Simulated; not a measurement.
# FeB4: a trial structure relaxed, part 2 of 2

Aim: relax FeB4 from this start, structure reported for this formula (Pnnm, No. 58), and see where it ends.

DFT PBE, scalar-relativistic, plane waves, PAW.

**3. The relaxation**

input.yaml

```yaml
crystal:
  lattice:
    - [4.5786, 0.0, 0.0]
    - [0.0, 5.2981, 0.0]
    - [0.0, 0.0, 2.9991]
  atoms:
    - { symbol: Fe, position: [0.0, 0.0, 0.0] }
    - { symbol: Fe, position: [0.5, 0.5, 0.5] }
    - { symbol: B, position: [0.2487, 0.3123, 0.0] }
    - { symbol: B, position: [0.7513, 0.6877, 0.0] }
    - { symbol: B, position: [0.7487, 0.1877, 0.5] }
    - { symbol: B, position: [0.2513, 0.8123, 0.5] }
    - { symbol: B, position: [0.3411, 0.1263, 0.5] }
    - { symbol: B, position: [0.6589, 0.8737, 0.5] }
    - { symbol: B, position: [0.8411, 0.3737, 0.0] }
    - { symbol: B, position: [0.1589, 0.6263, 0.0] }
basis:
  ecutwfc: 420
kpoints:
  mp_grid: { grid: [8, 8, 12] }
hamiltonian:
  xc: pbe
scf:
  occupations: { method: gaussian, width: 0.1 }
output:
  forces: true
  stress: true
  eigenvalues: true
relax:
  adjacent_minimum: "off"
  f_tol: 0.01
  max_steps: 80
  cell: { stress_tol: 0.05 }
```

Run with:

```bash
dft run input.yaml --threads 1 --pin off --max-ram 2560MiB --backend cpu --events-out ev --progress --plain --runs-dir out
```

Standard output:

```text
Warning: RAYON_NUM_THREADS=1 ignored (pool sized by the plan → 1); use --threads N
Engine: dft, aarch64-unknown-linux-gnu
Pseudopotentials: kind: paw
Pseudopotential: Fe, paw, valence charge 16, recommended cutoff 420 eV (normal), Fe.paw
Pseudopotential: B, paw, valence charge 3, recommended cutoff 420 eV (normal), B.paw
Functional definition: PBE
  parameter kappa = 0.804
  parameter beta = 0.06672455060314922
  exchange = pbe_x(kappa = kappa, mu = beta*pi^2/3)
  correlation = pbe_c(beta = beta)
Crystal: 10 atoms, lattice volume = 72.752 Å³
Basis set: ecut = 420 eV, 1421 PW (Γ), exchange–correlation on 64×72×48 points (8 copies of the dense FFT grid, shifted against one another)
Bands: 38, of which v1, the nominal top of the filled ones, is band 28 counted from 1 (27 counted from 0)
Symmetry: 8 space group operations
Space group: Pnnm (ITA 58), of the structure as read, at distance tolerance 4.2e-5 Å
k-points: 175 of 768
Non-local potential: Fe, projectors of the file, l = 0: 3, l = 1: 2, l = 2: 3, l = 3: 1
Non-local potential: B, projectors of the file, l = 0: 2, l = 1: 2, l = 2: 1
PAW form: soft (Blöchl's): semilocal exchange-correlation on the pseudo side does not see the compensation charge
PAW one-centre angular grid: Fe, 590 points (default); XC on 64 Gauss nodes
PAW one-centre angular grid: B, 110 points (default); XC on 64 Gauss nodes
Initial density: superposition of atomic densities (neutral atoms: chi_scale 0, normalization atom), corrected by the library's trained network
Initial wavefunctions: pseudopotential atomic-orbital guess
Functional: x = pbe(κ = 0.804, μ = 0.2195149727645171), c = pbe(β = 0.06672455060314922)
SCF iter   1: F=—  HF=-10210.085749 eV  |F-HF|=—  |Δ(HF+E_count)|=         —  Δρ=2.60e-2  dr2=3.15e-1  ethr=1.77e-3  ⟨swp⟩=5.6  Hψ=27690  notcnv=0  defer=64
preconditioner: auto → Kerker (q_TF=auto, 2.612 Å⁻¹)  [metal: Δε(μ)=0.004 eV  Ē_g=9.266 eV  σ=0.100 eV  W_gap=0.02  n_scr=20 (ndim 8)  ℏωp=27.5 eV  f_vac=0.000  D(μ)=3.91/eV (n_scr^D=38)]
SCF iter   2: F=—  HF=-10210.038103 eV  |F-HF|=—  |Δ(HF+E_count)|=   4.76e-2  Δρ=1.10e-2  dr2=7.23e-2  ethr=5.63e-4  ⟨swp⟩=2.0  Hψ=8967  notcnv=0  defer=393
SCF iter   3: F=—  HF=-10210.024491 eV  |F-HF|=—  |Δ(HF+E_count)|=   1.36e-2  Δρ=2.07e-3  dr2=4.35e-3  ethr=1.29e-4  ⟨swp⟩=1.4  Hψ=6628  notcnv=0  defer=393
SCF iter   4: F=—  HF=-10210.023831 eV  |F-HF|=—  |Δ(HF+E_count)|=   6.60e-4  Δρ=4.63e-4  dr2=9.70e-5  ethr=7.77e-6  ⟨swp⟩=2.2  Hψ=9213  notcnv=0  defer=393
SCF iter   5: F=—  HF=-10210.023818 eV  |F-HF|=—  |Δ(HF+E_count)|=   1.27e-5  Δρ=1.19e-4  dr2=7.91e-6  ethr=1.73e-7  ⟨swp⟩=2.9  Hψ=10886  notcnv=0  defer=393
SCF iter   6: F=—  HF=-10210.023817 eV  |F-HF|=—  |Δ(HF+E_count)|=   1.64e-6  Δρ=3.41e-5  dr2=8.20e-7  ethr=1.41e-8  ⟨swp⟩=2.5  Hψ=9899  notcnv=0  defer=393
SCF iter   7: F=—  HF=-10210.023817 eV  |F-HF|=—  |Δ(HF+E_count)|=   1.65e-8  Δρ=1.46e-5  dr2=1.29e-7  ethr=1.79e-10  ⟨swp⟩=9.3  Hψ=28684  notcnv=0
SCF iter   8: F=-10210.023817 eV  HF=-10210.023817 eV  |F-HF|=8.66e-10  |Δ(HF+E_count)|=   2.20e-9  Δρ=3.90e-6  dr2=8.92e-9  ethr=1.79e-10  ⟨swp⟩=3.9  Hψ=19667  notcnv=0
SCF 1 converged in 8 iterations: F = -10210.023817 eV  dr2 = 8.92e-9
relax step   1: F+E_penalty+E_count = -10210.02381672 eV  Δ(F+E_penalty+E_count) = +0.000e0 eV  max|allowed force component| = 2.955e-2 eV/Å  Δτ_max = 0.0000 Å  P = -3.930 GPa  Ω = 72.752 Å³  (8 SCF iters, dr2 threshold 1.00e-7 eV, accepted)
Crystal: 10 atoms, lattice volume = 72.204 Å³
Basis set: ecut = 420 eV, 1409 PW (Γ), exchange–correlation on 64×72×48 points (8 copies of the dense FFT grid, shifted against one another)
Initial density: handed on by an earlier stage of this run
Initial wavefunctions: those handed on with the density
iter 1 solved again at ethr=3.95e-6 eV; its pass at ethr=3.10e-3 eV (dr2=2.21e-3 eV) is discarded
SCF iter   1: F=—  HF=-10210.040412 eV  |F-HF|=—  |Δ(HF+E_count)|=         —  Δρ=1.86e-3  dr2=1.65e-3  ethr=3.95e-6  ⟨swp⟩=2.0  Hψ=32676  notcnv=0
preconditioner: auto → Kerker (q_TF=auto, 2.615 Å⁻¹)  [metal: Δε(μ)=0.009 eV  Ē_g=9.328 eV  σ=0.100 eV  W_gap=0.05  n_scr=20 (ndim 8)  ℏωp=27.6 eV  f_vac=0.000  D(μ)=3.83/eV (n_scr^D=38)]
SCF iter   2: F=—  HF=-10210.040280 eV  |F-HF|=—  |Δ(HF+E_count)|=   1.32e-4  Δρ=8.43e-4  dr2=3.71e-4  ethr=2.95e-6  ⟨swp⟩=1.0  Hψ=6654  notcnv=0
SCF iter   3: F=—  HF=-10210.040233 eV  |F-HF|=—  |Δ(HF+E_count)|=   4.77e-5  Δρ=1.97e-4  dr2=3.14e-5  ethr=6.62e-7  ⟨swp⟩=1.1  Hψ=6866  notcnv=0
SCF iter   4: F=—  HF=-10210.040229 eV  |F-HF|=—  |Δ(HF+E_count)|=   3.44e-6  Δρ=9.26e-5  dr2=6.68e-6  ethr=5.61e-8  ⟨swp⟩=2.6  Hψ=11705  notcnv=0
iter 5 did not close the SCF: its close was put off for the readings that it lacked (scf_convergence_deferred on its scf_iter line)
SCF iter   5: F=-10210.040230 eV  HF=-10210.040230 eV  |F-HF|=4.01e-8  |Δ(HF+E_count)|=   2.93e-7  Δρ=1.98e-5  dr2=2.10e-7  ethr=1.19e-8  ⟨swp⟩=2.5  Hψ=9847  notcnv=0
SCF iter   6: F=-10210.040230 eV  HF=-10210.040230 eV  |F-HF|=4.31e-10  |Δ(HF+E_count)|=   7.26e-8  Δρ=6.97e-6  dr2=2.52e-8  ethr=3.75e-10  ⟨swp⟩=2.7  Hψ=23286  notcnv=0
SCF 2 converged in 6 iterations: F = -10210.040230 eV  dr2 = 2.52e-8
relax step   2: F+E_penalty+E_count = -10210.04022965 eV  Δ(F+E_penalty+E_count) = -1.641e-2 eV  max|allowed force component| = 3.421e-2 eV/Å  Δτ_max = 0.0046 Å  P = -2.003 GPa  Ω = 72.204 Å³  energy of the carried Pulay correction = +9.905e-4 eV  (6 SCF iters, dr2 threshold 1.00e-6 eV, accepted)
Crystal: 10 atoms, lattice volume = 71.659 Å³
Basis set: ecut = 420 eV, 1393 PW (Γ), exchange–correlation on 64×72×48 points (8 copies of the dense FFT grid, shifted against one another)
iter 1 solved again at ethr=9.00e-6 eV; its pass at ethr=3.10e-3 eV (dr2=5.04e-3 eV) is discarded
SCF iter   1: F=—  HF=-10210.046011 eV  |F-HF|=—  |Δ(HF+E_count)|=         —  Δρ=2.49e-3  dr2=3.92e-3  ethr=9.00e-6  ⟨swp⟩=2.4  Hψ=31025  notcnv=0
preconditioner: auto → Kerker (q_TF=auto, 2.618 Å⁻¹)  [metal: Δε(μ)=0.004 eV  Ē_g=9.386 eV  σ=0.100 eV  W_gap=0.02  n_scr=20 (ndim 8)  ℏωp=27.7 eV  f_vac=0.000  D(μ)=3.73/eV (n_scr^D=38)]
SCF iter   2: F=—  HF=-10210.045606 eV  |F-HF|=—  |Δ(HF+E_count)|=   4.05e-4  Δρ=1.10e-3  dr2=8.62e-4  ethr=7.00e-6  ⟨swp⟩=1.0  Hψ=6650  notcnv=0
SCF iter   3: F=—  HF=-10210.045458 eV  |F-HF|=—  |Δ(HF+E_count)|=   1.48e-4  Δρ=2.11e-4  dr2=3.98e-5  ethr=1.54e-6  ⟨swp⟩=1.0  Hψ=6650  notcnv=0
SCF iter   4: F=—  HF=-10210.045454 eV  |F-HF|=—  |Δ(HF+E_count)|=   3.38e-6  Δρ=1.06e-4  dr2=9.12e-6  ethr=7.11e-8  ⟨swp⟩=2.4  Hψ=10385  notcnv=0
iter 5 did not close the SCF: its close was put off for the readings that it lacked (scf_convergence_deferred on its scf_iter line)
SCF iter   5: F=-10210.045455 eV  HF=-10210.045455 eV  |F-HF|=7.56e-8  |Δ(HF+E_count)|=   3.51e-7  Δρ=2.10e-5  dr2=3.21e-7  ethr=1.63e-8  ⟨swp⟩=2.3  Hψ=9580  notcnv=0
SCF iter   6: F=-10210.045455 eV  HF=-10210.045455 eV  |F-HF|=7.99e-9  |Δ(HF+E_count)|=   1.18e-7  Δρ=1.05e-5  dr2=3.91e-8  ethr=5.73e-10  ⟨swp⟩=3.0  Hψ=24463  notcnv=0
SCF 3 converged in 6 iterations: F = -10210.045455 eV  dr2 = 3.91e-8
relax step   3: F+E_penalty+E_count = -10210.04545492 eV  Δ(F+E_penalty+E_count) = -5.225e-3 eV  max|allowed force component| = 1.722e-2 eV/Å  Δτ_max = 0.0035 Å  P = +0.098 GPa  Ω = 71.659 Å³  energy of the carried Pulay correction = +1.982e-3 eV  (6 SCF iters, dr2 threshold 1.00e-6 eV, accepted)
[... 12 lines left out ...]
relax step   4: F+E_penalty+E_count = -10210.04557495 eV  Δ(F+E_penalty+E_count) = -1.200e-4 eV  max|allowed force component| = 1.309e-2 eV/Å  Δτ_max = 0.0012 Å  P = +0.066 GPa  Ω = 71.671 Å³  energy of the carried Pulay correction = +1.960e-3 eV  (6 SCF iters, dr2 threshold 5.94e-8 eV, accepted)
[... 11 lines left out ...]
relax step   5: F+E_penalty+E_count = -10210.04557685 eV  Δ(F+E_penalty+E_count) = -1.899e-6 eV  max|allowed force component| = 1.571e-2 eV/Å  Δτ_max = 0.0036 Å  P = +0.054 GPa  Ω = 71.684 Å³  energy of the carried Pulay correction = +1.937e-3 eV  (6 SCF iters, dr2 threshold 1.98e-8 eV, accepted)
[... 12 lines left out ...]
relax step   6: F+E_penalty+E_count = -10210.04564552 eV  Δ(F+E_penalty+E_count) = -6.867e-5 eV  max|allowed force component| = 2.688e-3 eV/Å  Δτ_max = 0.0010 Å  P = -0.009 GPa  Ω = 71.695 Å³  energy of the carried Pulay correction = +1.917e-3 eV  (6 SCF iters, dr2 threshold 6.69e-8 eV, accepted)
[... 15 lines left out ...]
relax step   7: F+E_penalty+E_count = -10210.04397094 eV  Δ(F+E_penalty+E_count) = +1.675e-3 eV  max|allowed force component| = 2.769e-3 eV/Å  Δτ_max = 0.0000 Å  P = -0.034 GPa  Ω = 71.695 Å³  stress off target by 5.03e-2 GPa  SCF on the basis re-selected at this cell (its energy is not comparable with the rows above)  (8 SCF iters)
[... 13 lines left out ...]
relax step   8: F+E_penalty+E_count = -10210.04399110 eV  Δ(F+E_penalty+E_count) = -2.016e-5 eV  max|allowed force component| = 5.311e-4 eV/Å  Δτ_max = 0.0003 Å  P = -0.001 GPa  Ω = 71.685 Å³  energy of the carried Pulay correction = +1.684e-5 eV  (6 SCF iters, dr2 threshold 6.33e-9 eV, accepted)
iter 1 solved again at ethr=1.73e-7 eV; its pass at ethr=3.10e-3 eV (dr2=9.70e-5 eV) is discarded
SCF iter   1: F=—  HF=-10210.043980 eV  |F-HF|=—  |Δ(HF+E_count)|=         —  Δρ=1.20e-6  dr2=3.12e-10  ethr=1.73e-7  ⟨swp⟩=3.0  Hψ=44376  notcnv=0
eigensolver tolerance schedule: the retry pair's looser diagonalisation over-reported the residual by 310526.47 of it (diagonalisation noise at an unbounded share of the residual, at the tolerance the schedule requests for it); recorded, not acted on — ethr = c·dr2/N_el stays at c = 1.0e-1
preconditioner: auto → Kerker (q_TF=auto, 2.618 Å⁻¹)  [metal: Δε(μ)=0.015 eV  Ē_g=9.380 eV  σ=0.100 eV  W_gap=0.08  n_scr=20 (ndim 8)  ℏωp=27.7 eV  f_vac=0.000  D(μ)=3.70/eV (n_scr^D=38)]
SCF iter   2: F=—  HF=-10210.043977 eV  |F-HF|=—  |Δ(HF+E_count)|=   2.52e-6  Δρ=7.95e-7  dr2=2.10e-10  ethr=1.00e-12  ⟨swp⟩=3.7  Hψ=16899  notcnv=0
iter 3 did not close the SCF: its close was put off for the readings that it lacked (scf_convergence_deferred on its scf_iter line)
SCF iter   3: F=-10210.043977 eV  HF=-10210.043977 eV  |F-HF|=3.27e-11  |Δ(HF+E_count)|=  7.28e-12  Δρ=4.77e-7  dr2=6.80e-11  ethr=1.00e-12  ⟨swp⟩=1.0  Hψ=6650  notcnv=0
iter 4 did not close the SCF: its close was put off for the readings that it lacked (scf_convergence_deferred on its scf_iter line)
SCF iter   4: F=-10210.043977 eV  HF=-10210.043977 eV  |F-HF|=3.64e-12  |Δ(HF+E_count)|=  1.46e-11  Δρ=9.66e-8  dr2=3.74e-12  ethr=1.00e-12  ⟨swp⟩=1.0  Hψ=6650  notcnv=0
iter 5 did not close the SCF: its close was put off for the readings that it lacked (scf_convergence_deferred on its scf_iter line)
SCF iter   5: F=-10210.043977 eV  HF=-10210.043977 eV  |F-HF|=5.46e-12  |Δ(HF+E_count)|=    0.00e0  Δρ=4.16e-8  dr2=5.79e-13  ethr=1.00e-12  ⟨swp⟩=1.0  Hψ=6650  notcnv=0
iter 6 did not close the SCF: its close was put off for the readings that it lacked (scf_convergence_deferred on its scf_iter line)
SCF iter   6: F=-10210.043977 eV  HF=-10210.043977 eV  |F-HF|=0.00e0  |Δ(HF+E_count)|=    0.00e0  Δρ=1.16e-8  dr2=3.49e-14  ethr=1.00e-12  ⟨swp⟩=1.0  Hψ=6650  notcnv=0
SCF iter   7: F=-10210.043977 eV  HF=-10210.043977 eV  |F-HF|=1.82e-12  |Δ(HF+E_count)|=  3.64e-12  Δρ=2.18e-9  dr2=1.19e-15  ethr=1.00e-12  ⟨swp⟩=1.4  Hψ=14483  notcnv=0
SCF 9 converged in 7 iterations: F = -10210.043977 eV  dr2 = 1.19e-15
relax step   9: F+E_penalty+E_count = -10210.04397700 eV  Δ(F+E_penalty+E_count) = +1.410e-5 eV  max|allowed force component| = 5.299e-4 eV/Å  Δτ_max = 0.0000 Å  P = -0.002 GPa  Ω = 71.685 Å³  stress off target by 3.26e-3 GPa  SCF on the basis re-selected at this cell (its energy is not comparable with the rows above)  (7 SCF iters)
basis re-selected at this cell: Δ(F+E_penalty+E_count) = +1.410e-5 eV, ΔP = -0.000 GPa vs the last step (what re-selecting the basis moved, of the pressure what is left beyond the Pulay correction that the steps carried, after the strain that the cell walked since its last selection, with what the two solves' SCF thresholds leave and, on support functions, any second-order correction that the steps lacked; it is no measure of the basis error at this ecutwfc). This SCF's stress stands 3.26e-3 GPa from its target on what of the cell is left free (relax.cell.stress_tol is 5.00e-2 GPa) and its largest allowed force component is 5.30e-4 eV/Å (relax.f_tol is 1.00e-2 eV/Å): within both
SCF converged after 7 iterations
Free energy (F): -10210.043977 eV
Harris-Foulkes:  -10210.043977 eV  (|F-HF|=1.82e-12)
Internal energy: -10210.025475 eV  (E = F + TS)
E sigma→0 (E₀):  -10210.034726 eV
Entropy (-TS):   -0.018502 eV (-1.850 meV/atom)
Fermi energy:    14.737203 eV
--- Per-component energies (eV) ---
  E_band       = -410.848990
  E_kinetic    = 1111.890445
  E_local      = -5814.444708  (includes V_loc(G=0)·N_el)
  E_nonlocal   = 511.542004
  E_hartree    = 2502.722558
  E_xc         = -500.947685
  E_vxc        = -619.908212  (∫ρ·V_xc dr)
  E_paw        = -3353.096582  (= ΣΔE_a)
  E_vpaw       = -605.375324  (= ΣTr[D̂ρ^β])
  E_aug_tail   = 0.001690  (compensation charges beyond the density's cutoff)
  E_ewald      = -4667.693197
  E_smearing   = -0.018502  (= −TS)
  E_closure    = 0.000000  (closes the sum)
  Σ components = -10210.043977   (vs F -10210.043977, Δ=0.00e0)
--- Forces (eV/Å), atoms counted from 1 ---
  atom   1  Fe     0.00000000    -0.00000000     0.00000000
  atom   2  Fe     0.00000000     0.00000000     0.00000000
  atom   3  B      0.00004325     0.00052993     0.00000000
  atom   4  B     -0.00004325    -0.00052993    -0.00000000
  atom   5  B      0.00004325    -0.00052993     0.00000000
  atom   6  B     -0.00004325     0.00052993    -0.00000000
  atom   7  B      0.00004324     0.00017504     0.00000000
  atom   8  B     -0.00004324    -0.00017504     0.00000000
  atom   9  B      0.00004324    -0.00017504     0.00000000
  atom  10  B     -0.00004324     0.00017504     0.00000000
  max |Σ_I F_I| component: 6.94e-18 eV/Å
--- Stress (GPa, compression-positive) ---
        0.000433      -0.000000      -0.000000
       -0.000000      -0.001905       0.000000
       -0.000000       0.000000      -0.003257
  P = ⅓ Tr σ = -0.0016 GPa (-0.016 kbar)
--- Band table (eV; the first three rows and the last of 175) ---
  k-point 0: bands = ["-73.0090", "-73.0088", "-39.3869", "-39.3827", "-39.1403", "-39.1378", "-38.8150", "-38.8133", "-0.9976", "2.7455", "3.1816", "4.8593", "5.5855", "6.5946", "8.1941", "8.6790", "9.0801", "9.6500", "10.2768", "10.4778", "10.5219", "11.3356", "11.5628", "12.4008", "12.6552", "12.8203", "13.5226", "14.8880", "15.7001", "15.9715", "16.9798", "17.4533", "17.9047", "18.0022", "18.0508", "19.9319", "20.2045", "20.9783"]
  k-point 1: bands = ["-73.0088", "-73.0086", "-39.3866", "-39.3825", "-39.1400", "-39.1375", "-38.8177", "-38.8161", "-0.9035", "2.8156", "3.2566", "4.9080", "5.6966", "6.6542", "8.1292", "8.7317", "9.1175", "9.4993", "9.6355", "10.2391", "10.5156", "11.4608", "11.8089", "12.2566", "12.5165", "12.7384", "13.5657", "15.0293", "15.5264", "15.9564", "16.6112", "17.0850", "17.2678", "18.0477", "18.6270", "20.6395", "20.6520", "21.1360"]
  k-point 2: bands = ["-73.0083", "-73.0082", "-39.3857", "-39.3820", "-39.1391", "-39.1369", "-38.8252", "-38.8237", "-0.6231", "3.0114", "3.4812", "5.0525", "6.0234", "6.8236", "7.9453", "8.2555", "8.8825", "9.1998", "9.5277", "9.6024", "10.4819", "11.1382", "11.9180", "12.2247", "12.2732", "12.5105", "13.6682", "15.1446", "15.2193", "15.9075", "16.3249", "16.4285", "16.5864", "17.8956", "19.0621", "21.2029", "21.7919", "21.9935"]
  k-point 174: bands = ["-73.0063", "-73.0063", "-39.3811", "-39.3811", "-39.1349", "-39.1349", "-38.8552", "-38.8552", "3.0642", "3.0642", "4.9087", "4.9087", "5.3362", "5.3362", "5.4390", "5.4390", "9.4404", "9.4404", "10.0937", "10.0937", "10.9234", "10.9234", "11.2062", "11.2062", "12.3502", "12.3502", "13.9414", "13.9414", "14.3391", "14.3391", "17.3988", "17.3988", "17.8791", "17.8791", "19.7991", "19.7991", "20.1207", "20.1207"]
--- Relaxed structure (7 steps of the walk, 7 accepted, 2 SCFs on fresh bases) ---
  F+E_penalty+E_count = -10210.04397700 eV   max|allowed force component| = 5.299e-4 eV/Å   (the final SCF, on the basis selected at the relaxed cell)
  cell:  # Å, volume = 71.6845 Å³
    - [4.517972876606293, 2.8252232426568184e-33, 2.816329602245017e-18]
    - [2.9942119621561207e-33, 5.2790227741355125, 1.0693603902778477e-33]
    - [1.8447678570071702e-18, 6.053337510583593e-34, 3.005579931734329]
  atoms:
    - { symbol: Fe, position: [-5.683145970307975e-20, -4.092796181595285e-21, -1.4047453413847752e-36] }
    - { symbol: Fe, position: [0.5, 0.5, 0.5] }
    - { symbol: B, position: [0.24906471597480606, 0.3128238522107043, -3.0908418031484824e-20] }
    - { symbol: B, position: [0.750935284025194, 0.6871761477892959, 3.090841803148475e-20] }
    - { symbol: B, position: [0.7490647159748061, 0.1871761477892958, 0.5] }
    - { symbol: B, position: [0.25093528402519405, 0.8128238522107044, 0.5] }
    - { symbol: B, position: [0.3388670651369498, 0.12685207314433644, 0.5] }
    - { symbol: B, position: [0.6611329348630504, 0.8731479268556639, 0.5] }
    - { symbol: B, position: [0.8388670651369499, 0.3731479268556636, 1.8923351032524308e-19] }
    - { symbol: B, position: [0.16113293486305022, 0.6268520731443364, -1.8923351032524315e-19] }
```

Run time: 5.1 min. Hardware: 1 thread of Arm Neoverse V1, shared host; peak memory 0.61 GiB.

The steps of the relaxation:

| step | E - E(step 1) (eV/cell) | largest force component (eV/Å) | pressure (GPa) | volume (Å³) |
| --- | --- | --- | --- | --- |
| 1 | 0.0000 | 0.0296 | -3.93 | 72.75 |
| 2 | -0.0164 | 0.0342 | -2.00 | 72.20 |
| 3 | -0.0216 | 0.0172 | 0.10 | 71.66 |
| 4 | -0.0218 | 0.0131 | 0.07 | 71.67 |
| 5 | -0.0218 | 0.0157 | 0.05 | 71.68 |
| 6 | -0.0218 | 0.0027 | -0.01 | 71.69 |
| 7 | -0.0202 | 0.0028 | -0.03 | 71.69 |
| 8 | -0.0202 | 0.0005 | 0.00 | 71.68 |
| 9 | -0.0202 | 0.0005 | 0.00 | 71.68 |

Step 1 is the start. Steps 7, 9 each repeat the geometry before them on a plane-wave basis chosen anew, so the energy can jump there without any move.

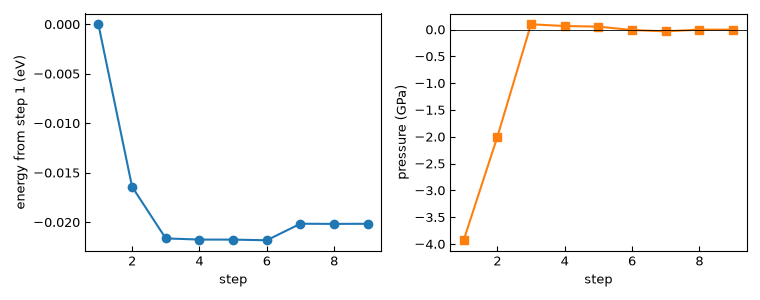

Energy and pressure along the relaxation.

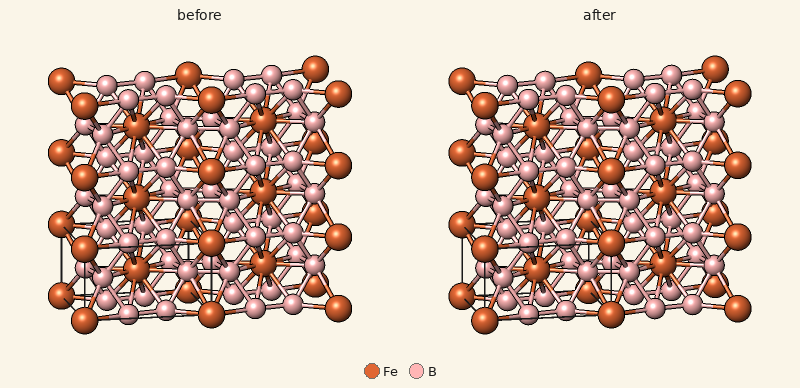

Before and after, at one scale. The change is too small to see at this scale.

|  | before | after | change |
| --- | --- | --- | --- |
| a (Å) | 4.579 | 4.518 | -1.3 % |
| b (Å) | 5.298 | 5.279 | -0.4 % |
| c (Å) | 2.999 | 3.006 | +0.2 % |
| volume (Å³/atom) | 7.28 | 7.17 | -1.5 % |
| shortest distance (Å) | 1.714 | 1.705 | -0.5 % |
| space group (0.01 Å) | Pnnm | Pnnm | same |

Forces and stress were held to the start's 8 operations: a distortion of lower symmetry was not tested.

**4. Results**

This closing draws on all 2 parts. Changes of volume or cell count from the first structure of part 1.

Formation energies count from the elements, computed with the same settings in runs not shown here.

```
                          quantity                                                                      value
                              cell  a = 4.518 Å, b = 5.279 Å, c = 3.006 Å, α = 90.00°, β = 90.00°, γ = 90.00°
                       space group                                                              Pnnm (No. 58)
                            volume                                                               7.17 Å³/atom
                   gap on the mesh                                                               none (metal)
formation energy from the elements                                                             -0.175 eV/atom
```

**Reading.** The space group stayed Pnnm, and from the first guess the volume went from 7.28 to 7.17 Å³/atom. With -0.17 eV/atom it lies under the elements, which doesn't yet make it stable against other compounds of them. A spin-polarised run here lost its starting moments, which speaks against magnetism, though one start doesn't rule it out.
